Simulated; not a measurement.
# How many bands does the GW gap of InS (Pnnm) need?

How do accuracy and time trade against each other in G0W0 on InS (Pnnm)?

Calculated with an electronic-structure code; G0W0 on LDA, plane waves, PAW.

The database entry behind the starting cell differs from later determinations by our own check (old, unrefined inner coordinates), so it need not match the best structure at ambient conditions.

## Step 1: Starting point

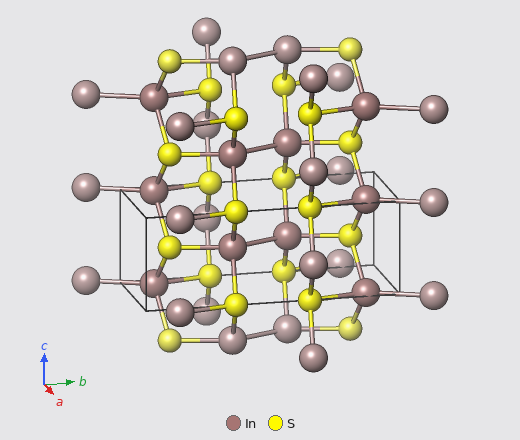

Start, viewed slightly off an axis; indium brown, sulfur yellow. 1×1×2 cells are drawn. Some periodic images of atoms are drawn too.

The cell and positions come from the Crystallography Open Database and are kept as given unless a step says otherwise. The default PAW set here is soft_2. Its files were made with PBE.

## Step 2: 167 empty bands, screening to 54 eV

Now the one-shot GW correction: screening in the RPA, then the self-energy of the levels asked for.

The input, input.yaml:

```yaml
crystal:
  lattice:
    - [4.443, 0.0, 0.0]
    - [0.0, 10.642, 0.0]
    - [0.0, 0.0, 3.94]
  atoms:
    - { symbol: In, position: [0.125, 0.121, 0.0] }
    - { symbol: In, position: [0.875, 0.879, 0.0] }
    - { symbol: In, position: [0.625, 0.379, 0.5] }
    - { symbol: In, position: [0.375, 0.621, 0.5] }
    - { symbol: S, position: [0.995, 0.355, 0.0] }
    - { symbol: S, position: [0.005, 0.645, 0.0] }
    - { symbol: S, position: [0.495, 0.145, 0.5] }
    - { symbol: S, position: [0.505, 0.855, 0.5] }
kpoints:
  mp_grid: { grid: [4, 2, 4] }
hamiltonian:
  xc: lda
scf:
  occupations: { method: fixed }
gw:
  n_empty_bands: 167
  ecut_chi: 54
  qp_bands: [v2, c2]
  qp_kpoints: band_edges
  screening: { model: contour_deformation }
```

Command:

```console
$ dft run input.yaml --threads 3 --pin off --max-ram 92160MiB --backend cuda --events-out ev --progress --plain --runs-dir out --devices 1 --max-vram 13GiB  # rebuilt from the run's record
```

Numbers of over 12 decimals in the logs are rounded to 6 here.

The program printed:

```text
GPUs: using 1 of 1 available (devices: 1).
Engine: dft, x86_64-unknown-linux-gnu
Pseudopotentials: kind: paw
Pseudopotential: In, paw, valence charge 13, recommended cutoff 420 eV (normal), In.paw
Pseudopotential: S, paw, valence charge 6, recommended cutoff 420 eV (normal), S.paw
Functional definition: SPW92
  exchange = slater_x
  correlation = pw_c
device memory: the entry about to start is reckoned to put 2.4 GiB on a device that reports 32.0 GiB free (of which the cap on the GPU budget leaves the run 13.0 GiB)
GPU FFT provider: cuFFT
GPU libraries: cuBLAS 13.8.2, cuFFT 12.4.0, cuSOLVER 12.3.4
Crystal: 8 atoms, lattice volume = 186.293 Å³
Basis set: ecut = 420 eV, 3645 PW (Γ)
Bands: 46, of which v1, the nominal top of the filled ones, is band 38 counted from 1 (37 counted from 0)
Symmetry: 8 space group operations
Space group: Pnnm (ITA 58), of the structure as read, at distance tolerance 5.7e-5 Å
k-points: 18 of 32
Non-local potential: In, projectors of the file, l = 0: 2, l = 1: 2, l = 2: 2, l = 3: 2
Non-local potential: S, projectors of the file, l = 0: 2, l = 1: 2, l = 2: 2
PAW form: soft (Blöchl's): semilocal exchange-correlation on the pseudo side does not see the compensation charge
PAW frozen core: In, regenerated for the run's functional, and the local potential with it (the file was generated under x = pbe(κ = 0.804, μ = 0.219515), c = pbe(β = 0.066725))
PAW frozen core: S, regenerated for the run's functional, and the local potential with it (the file was generated under x = pbe(κ = 0.804, μ = 0.219515), c = pbe(β = 0.066725))
PAW one-centre angular grid: In, 590 points (default); XC on 64 Gauss nodes
PAW one-centre angular grid: S, 110 points (default); XC on 64 Gauss nodes
Initial density: superposition of atomic densities (neutral atoms: chi_scale 0, normalization atom), corrected by the library's trained network
Initial wavefunctions: pseudopotential atomic-orbital guess
GPU buffer pool allocated for 58320 grid points (all kernels)
GPU transforms: local potential and band sums: pruned to the plane-wave sphere, on 30×72×27
Functional: x = slater, c = lda
SCF iter   1: F=—  HF=-25311.024511 eV  |F-HF|=—  |Δ(HF+E_count)|=         —  Δρ=9.36e-3  dr2=2.11e-1  ethr=1.77e-3  ⟨swp⟩=5.0  Hψ=2647  notcnv=0  defer=105
preconditioner: auto → Resta (q_TF=auto, 2.350 Å⁻¹)  ε∞=4.2  [insulator: Δε(μ)=0.980 eV  Ē_g=13.242 eV  n_scr=42 (ndim 8)  ℏωp=23.7 eV  f_vac=0.000  ε∞_Penn≈4.2]
SCF iter   2: F=—  HF=-25310.968185 eV  |F-HF|=—  |Δ(HF+E_count)|=   5.63e-2  Δρ=3.73e-3  dr2=2.60e-2  ethr=2.78e-4  ⟨swp⟩=2.9  Hψ=1211  notcnv=0  defer=108
SCF iter   3: F=—  HF=-25310.959909 eV  |F-HF|=—  |Δ(HF+E_count)|=   8.28e-3  Δρ=8.38e-4  dr2=1.20e-3  ethr=3.42e-5  ⟨swp⟩=3.0  Hψ=1493  notcnv=0  defer=108
SCF iter   4: F=—  HF=-25310.959568 eV  |F-HF|=—  |Δ(HF+E_count)|=   3.41e-4  Δρ=1.71e-4  dr2=5.17e-5  ethr=1.58e-6  ⟨swp⟩=2.1  Hψ=1029  notcnv=0  defer=108
SCF iter   5: F=—  HF=-25310.959557 eV  |F-HF|=—  |Δ(HF+E_count)|=   1.13e-5  Δρ=4.85e-5  dr2=4.00e-6  ethr=6.80e-8  ⟨swp⟩=2.0  Hψ=1385  notcnv=0  defer=83
SCF iter   6: F=—  HF=-25310.959558 eV  |F-HF|=—  |Δ(HF+E_count)|=   8.92e-7  Δρ=7.31e-6  dr2=1.28e-7  ethr=5.26e-9  ⟨swp⟩=1.3  Hψ=810  notcnv=0  defer=83
SCF iter   7: F=-25310.959558 eV  HF=-25310.959558 eV  |F-HF|=3.86e-9  |Δ(HF+E_count)|=   3.99e-8  Δρ=2.13e-6  dr2=8.96e-9  ethr=1.32e-10  ⟨swp⟩=9.7  Hψ=2969  notcnv=0
SCF 1 converged in 7 iterations: F = -25310.959558 eV  dr2 = 8.96e-9
  greatest PAW one-centre occupation: 0.984 electrons in one spin orbital (limit 2), on the In atom at site 3 (counted from 0), in its partial waves of l = 2
device memory: the entry about to start is reckoned to put 3.0 GiB (of the 3.1 GiB reckoned in all, the device holds 0.1 GiB already) on a device that reports 31.8 GiB free (of which the cap on the GPU budget leaves the run 12.9 GiB)
NSCF: frozen V_eff on 18 k-points
the band table was solved once the SCF had ended and its energy, with any forces and stress, was formed, with the checks that follow a solve (3205 applications of the Hamiltonian). They found nothing against the state; the energy, forces and stress were not computed again (output.eigenvalues in the input reference)
device memory: the entry about to start is reckoned to put 4.3 GiB on a device that reports 31.9 GiB free (of which the cap on the GPU budget leaves the run 13.0 GiB)
NSCF: frozen V_eff on 18 k-points
G₀W₀ screening: q 1/18
[... further progress lines ...]
SCF converged after 7 iterations
Free energy (F): -25310.959558 eV
Harris-Foulkes:  -25310.959558 eV  (|F-HF|=3.86e-9)
Internal energy: -25310.959558 eV  (E = F + TS)
E sigma→0 (E₀):  -25310.959558 eV
Fermi energy:    7.329736 eV
--- Per-component energies (eV) ---
  E_band       = -178.073180
  E_kinetic    = 1399.710726
  E_local      = -5327.610110  (includes V_loc(G=0)·N_el)
  E_nonlocal   = 1600.692420
  E_hartree    = 2069.760737
  E_xc         = -1236.966657
  E_vxc        = -752.656258  (∫ρ·V_xc dr)
  E_paw        = -18338.560549  (= ΣΔE_a)
  E_vpaw       = -1237.733462  (= ΣTr[D̂ρ^β])
  E_aug_tail   = 0.000107  (compensation charges beyond the density's cutoff)
  E_ewald      = -5479.737168
  E_core_change = 1.750936  (= ΣΔE_core)
  E_smearing   = -0.000000  (= −TS)
  E_closure    = -0.000000  (closes the sum)
  Σ components = -25310.959558   (vs F -25310.959558, Δ=0.00e0)
--- Band table (eV; the first three rows and the last of 18) ---
  k-point 0: bands = [... 34 lower, 5.6699, 6.1617, 6.2842, 6.5082, 8.6197, 9.7728, 10.5292, 10.8025, ... 4 higher]
  k-point 1: bands = [... 34 lower, 5.9933, 6.2324, 6.2937, 6.4848, 9.6354, 9.8627, 10.0691, 10.8244, ... 4 higher]
  k-point 2: bands = [... 34 lower, 6.3613, 6.3613, 6.5656, 6.5656, 9.3292, 9.3292, 10.1881, 10.1881, ... 4 higher]
  k-point 17: bands = [... 34 lower, 4.7072, 4.7072, 6.4602, 6.4602, 8.3556, 8.3556, 11.4081, 11.4081, ... 4 higher]
--- G₀W₀: contour deformation, 6 samples at zero and on the imaginary axis and 1 off it, 32 q-points, 167 empty bands' worth ---
  eigenvalues of the whole cell's RPA ε∞ on this k-mesh (on a slab, of 1 + 4πα/V) = 9.1230, 9.4348, 16.3164; static W/v taken at q = 0 is 0.090989
  bands read: the sum over 205 bands ends inside a degenerate multiplet in 14 slots, whose members it reads at an even weight; the widest, k=2: bands 205 to 206 (counted from 1) at 1/2 each
  gw.qp_kpoints: band_edges: 13 of 18 stored k-points solved, in 2 passes; an edge of the gap read off the rows below is read off those points alone
    valence top: of the k-points left out ik 10 came nearest to being solved in a further pass, in band 38 (counted from 1, as in the quasiparticle table): it holds the edge there only if its correction is more favourable than any solved in that band by at least 0.705 eV; those differ by 0.188 eV
    conduction bottom: of the k-points left out ik 5 came nearest to being solved in a further pass, in band 39 (counted from 1, as in the quasiparticle table): it holds the edge there only if its correction is more favourable than any solved in that band by at least 0.663 eV; those differ by 0.391 eV
    ik  band        ε_KS         Σx   Σc(E_QP)       V_xc       Z   E_QP_lin       E_QP  E_QP is
     0    37      6.2842   -18.4005     2.5877   -15.8888  0.7350     6.3601     6.3603  root
     0    38      6.5082   -16.4076     1.6251   -14.9513  0.7446     6.6765     6.6770  root
     0    39      8.6197   -11.7141    -2.8331   -15.3532  0.7705     9.4345     9.4257  root
     0    40      9.7728   -11.8542    -3.3297   -16.0169  0.7446    10.6227    10.6056  root
     2    37      6.5656   -15.4050     1.4272   -14.0705  0.7608     6.6581     6.6583  root
     2    38      6.5656   -15.4050     1.4272   -14.0705  0.7608     6.6581     6.6583  root
     2    39      9.3292    -7.9745    -3.4343   -11.9677  0.7816     9.8934     9.8881  root
     2    40      9.3292    -7.9745    -3.4343   -11.9677  0.7816     9.8934     9.8881  root
     3    37      6.3596   -15.8353     1.7418   -14.1927  0.7451     6.4587     6.4589  root
     3    38      6.3596   -15.8353     1.7418   -14.1927  0.7451     6.4587     6.4589  root
     3    39      8.4094   -11.4895    -2.7524   -15.0043  0.7672     9.1794     9.1717  root
     3    40      8.4094   -11.4895    -2.7524   -15.0043  0.7672     9.1794     9.1717  root
     4    37      6.7366   -16.4190     1.7879   -14.7310  0.7509     6.8363     6.8366  root
     4    38      6.7366   -16.4190     1.7879   -14.7310  0.7509     6.8363     6.8366  root
     4    39      8.9672   -10.2624    -3.3218   -14.3971  0.7716     9.7911     9.7800  root
     4    40      8.9672   -10.2624    -3.3218   -14.3971  0.7716     9.7911     9.7800  root
     6    37      6.3631   -16.3925     1.8800   -14.6136  0.7412     6.4640     6.4642  root
     6    38      7.0164   -17.0841     1.8032   -15.4235  0.7475     7.1586     7.1589  root
     6    39      9.2946   -10.7624    -3.3923   -15.0319  0.7688    10.1854    10.1717  root
     6    40      9.7378   -11.0226    -3.5093   -15.4153  0.7563    10.6383    10.6212  root
     7    37      6.5201   -17.4604     2.0743   -15.4940  0.7460     6.6278     6.6281  root
     7    38      6.8461   -17.1029     1.9579   -15.2453  0.7468     6.9463     6.9465  root
     7    39      9.7227   -11.1172    -3.5783   -15.6452  0.7618    10.6923    10.6723  root
     7    40      9.8650    -9.4179    -3.7387   -13.9971  0.7695    10.7205    10.7055  root
[...]
16    37      6.4712   -15.9500     1.8471   -14.1568  0.7484     6.5251     6.5251  root
    16    38      6.4712   -15.9500     1.8471   -14.1568  0.7484     6.5251     6.5251  root
    16    39      8.9906   -10.1754    -3.4047   -14.4426  0.7737     9.8658     9.8530  root
    16    40      8.9906   -10.1754    -3.4047   -14.4426  0.7737     9.8658     9.8530  root
    17    37      6.4602   -16.7579     2.0499   -14.7693  0.7447     6.5214     6.5215  root
    17    38      6.4602   -16.7579     2.0499   -14.7693  0.7447     6.5214     6.5215  root
    17    39      8.3556   -10.4673    -3.1839   -14.4998  0.7743     9.2148     9.2043  root
    17    40      8.3556   -10.4673    -3.1839   -14.4998  0.7743     9.2148     9.2043  root
```

Wall time 18 s (1 × NVIDIA H100 80GB HBM3 (shared by 6 runs) with 3 threads of AMD EPYC 7R13 (Zen 3), shared host); peak memory 1.4 GiB.

Reading the cycles: dr2 is the Hartree energy of the density residual (eV), the measure of convergence; HF is the Harris–Foulkes estimate of the energy, which meets the free energy F at convergence.

This step gave:

* bands summed: 205
* RPA ε∞ on this mesh (eigenvalues): 9.123, 9.435, 16.32
* plane waves in the screening matrix: 181
* q-points in the mesh: 32
* G0W0 gap on the mesh: 1.670 eV
* k of the valence top: -0.5, -0.5, 0
* k of the conduction bottom: 0, -0.5, 0
* starting gap on the mesh: 1.026 eV
* Z at the valence top: 0.7558
* Z at the conduction bottom: 0.7672
* least direct G0W0 gap on the computed points: 2.422 eV

The gap on the mesh goes from 1.03 eV to 1.67 eV, a correction of +0.64 eV, though a band edge has moved to another state.

## Step 3: 474 empty bands, screening to 108 eV

Another rung: the empty bands reach about as high as the screening cutoff, so the two stay in balance.

input.yaml: that of step 2 with these lines changed.

```diff
@@ -21,4 +21,4 @@
 gw:
-  n_empty_bands: 167
-  ecut_chi: 54
+  n_empty_bands: 474
+  ecut_chi: 108
   qp_bands: [v2, c2]
```

The program printed:

```text
GPUs: using 1 of 1 available (devices: 1).
[...]
GPU FFT provider: cuFFT
GPU libraries: cuBLAS 13.8.2, cuFFT 12.4.0, cuSOLVER 12.3.4
Crystal: 8 atoms, lattice volume = 186.293 Å³
Basis set: ecut = 420 eV, 3645 PW (Γ)
Bands: 46, of which v1, the nominal top of the filled ones, is band 38 counted from 1 (37 counted from 0)
Symmetry: 8 space group operations
[...]
k-points: 18 of 32
[...]
GPU buffer pool allocated for 58320 grid points (all kernels)
[...]
SCF iter   1: F=—  HF=-25311.024511 eV  |F-HF|=—  |Δ(HF+E_count)|=         —  Δρ=9.36e-3  dr2=2.11e-1  ethr=1.77e-3  ⟨swp⟩=5.0  Hψ=2647  notcnv=0  defer=105
[...]
SCF iter   7: F=-25310.959558 eV  HF=-25310.959558 eV  |F-HF|=3.86e-9  |Δ(HF+E_count)|=   3.99e-8  Δρ=2.13e-6  dr2=8.96e-9  ethr=1.32e-10  ⟨swp⟩=9.7  Hψ=2969  notcnv=0
SCF 1 converged in 7 iterations: F = -25310.959558 eV  dr2 = 8.96e-9
[...]
NSCF: frozen V_eff on 18 k-points
[...]
WARN: eigensolver did not converge (k=3): 1 band(s) unlocked after 6 eigensolves, warm-restarted (20 sweeps on the last) at ethr=1.25e-11 eV (storage-precision floor; scheduled 1.00e-12 eV) (lowest unlocked band 515, counted from 0; max residual 6.76e-5 eV among the unlocked bands, 6.76e-5 eV over every band; other slots of this pass that fall short are told together in one closing line; warning suppressed until the next SCF loop or pass starts)
G₀W₀ screening: q 1/18
[... further progress lines ...]
SCF converged after 7 iterations
Free energy (F): -25310.959558 eV
[...]
k-point 17: bands = [... 34 lower, 4.7072, 4.7072, 6.4602, 6.4602, 8.3556, 8.3556, 11.4081, 11.4081, ... 4 higher]
[...]
band pass: the eigensolver left bands unlocked in 1 slot; of largest residual, k=3: 1 band unlocked, the lowest band 516 (counted from 1), max residual 6.76e-5 eV over all its bands; `*` marks the rows of those k-points, and any row can be off: every row's sums read bands of every k-point
[...]
0    37      6.2842   -18.4005     2.2256   -15.8888  0.7289     5.9964     5.9981  root
     0    38      6.5082   -16.4076     1.2833   -14.9513  0.7391     6.3346     6.3352  root
     0    39      8.6197   -11.7141    -3.2075   -15.3532  0.7657     9.0535     9.0514  root
     0    40      9.7728   -11.8542    -3.7194   -16.0169  0.7380    10.2207    10.2160  root
     2    37      6.5656   -15.4050     1.0928   -14.0705  0.7576     6.3229     6.3239  root
     2    38      6.5656   -15.4050     1.0928   -14.0705  0.7576     6.3229     6.3239  root
     2    39      9.3292    -7.9745    -3.6862   -11.9677  0.7791     9.6378     9.6363  root
     2    40      9.3292    -7.9745    -3.6862   -11.9677  0.7791     9.6378     9.6363  root
     3    37      6.3596   -15.8353     1.4186   -14.1927  0.7402     6.1346     6.1356  root *
     3    38      6.3596   -15.8353     1.4186   -14.1927  0.7402     6.1346     6.1356  root *
     3    39      8.4094   -11.4895    -3.1137   -15.0043  0.7622     8.8123     8.8105  root *
     3    40      8.4094   -11.4895    -3.1137   -15.0043  0.7622     8.8123     8.8105  root *
[...]
17    37      6.4602   -16.7579     1.7052   -14.7693  0.7392     6.1751     6.1768  root
    17    38      6.4602   -16.7579     1.7052   -14.7693  0.7392     6.1751     6.1768  root
    17    39      8.3556   -10.4673    -3.5395   -14.4998  0.7706     8.8518     8.8487  root
    17    40      8.3556   -10.4673    -3.5395   -14.4998  0.7706     8.8518     8.8487  root
[key lines of the parts left out:]
Fermi energy:    7.329736 eV
```

It took 28 s on 1 × NVIDIA H100 80GB HBM3 (shared by 6 runs) with 3 threads; peak memory 2.3 GiB.

Numbers from this step:

```
bands summed                                 : 512
RPA ε∞ on this mesh (eigenvalues)            : 9.072, 9.362, 16.20
plane waves in the screening matrix          : 475
q-points in the mesh                         : 32
G0W0 gap on the mesh                         : 1.680 eV
k of the valence top                         : -0.5, -0.5, 0
k of the conduction bottom                   : 0, -0.5, 0
starting gap on the mesh                     : 1.026 eV
Z at the valence top                         : 0.7504
Z at the conduction bottom                   : 0.7622
least direct G0W0 gap on the computed points : 2.474 eV
```

Against the run with 4×2×4 mesh, 167 empty bands, screening to 54 eV, the gap moves by +0.011 eV.

## Step 4: 1021 empty bands, screening to 180 eV

input.yaml: that of step 3 with these lines changed.

```diff
@@ -21,4 +21,4 @@
 gw:
-  n_empty_bands: 474
-  ecut_chi: 108
+  n_empty_bands: 1021
+  ecut_chi: 180.0
   qp_bands: [v2, c2]
```

The program printed:

```text
GPUs: using 1 of 1 available (devices: 1).
[...]
GPU FFT provider: cuFFT
GPU libraries: cuBLAS 13.8.2, cuFFT 12.4.0, cuSOLVER 12.3.4
Crystal: 8 atoms, lattice volume = 186.293 Å³
Basis set: ecut = 420 eV, 3645 PW (Γ)
Bands: 46, of which v1, the nominal top of the filled ones, is band 38 counted from 1 (37 counted from 0)
Symmetry: 8 space group operations
[...]
k-points: 18 of 32
[...]
2    40      9.3292    -7.9745    -3.8036   -11.9677  0.7786     9.5194     9.5189  root
[...]
17    37      6.4602   -16.7579     1.5348   -14.7693  0.7381     6.0018     6.0063  root
    17    38      6.4602   -16.7579     1.5348   -14.7693  0.7381     6.0018     6.0063  root
    17    39      8.3556   -10.4673    -3.7238   -14.4998  0.7697     8.6655     8.6644  root
    17    40      8.3556   -10.4673    -3.7238   -14.4998  0.7697     8.6655     8.6644  root
[key lines of the parts left out:]
SCF converged after 7 iterations
Free energy (F): -25310.959558 eV
Fermi energy:    7.329736 eV
```

It took 59 s on 1 × NVIDIA H100 80GB HBM3 (shared by 6 runs) with 3 threads; peak memory 5 GiB.

Numbers from this step:

```yaml
bands_summed: 1059
rpa_eps_infinity_on_this_mesh_eigenvalues: 9.066, 9.348, 16.19
plane_waves_in_the_screening_matrix: 1043
g0w0_gap_on_the_mesh: 1.677 eV
k_of_the_valence_top: -0.5, -0.5, 0
k_of_the_conduction_bottom: 0, -0.5, 0
starting_gap_on_the_mesh: 1.026 eV
least_direct_g0w0_gap_on_the_computed_points: 2.507 eV
```

Against the run with 4×2×4 mesh, 474 empty bands, screening to 108 eV, the gap moves by −0.003 eV.

[end of part 1 of 2]

[Paths, hosts, dates, memory and timing lines, banners, echoed tables and standing remarks are left out of the program output.]

[Logs are printed without paths, hosts, clocks, repeated set-up lines and the standing remarks that a program may print on its own settings, such as how far it seeks lower states.]

[Runs of the session that timed out or met a known fault of the program may be left out.]

[Cells called generated may have been cut or substituted from an entry of the Crystallography Open Database or the Materials Project.]

[Hosts, paths, dates, database ids (printed as entryN), source tags and the programs' standing remarks are cut or masked in the printed files.]
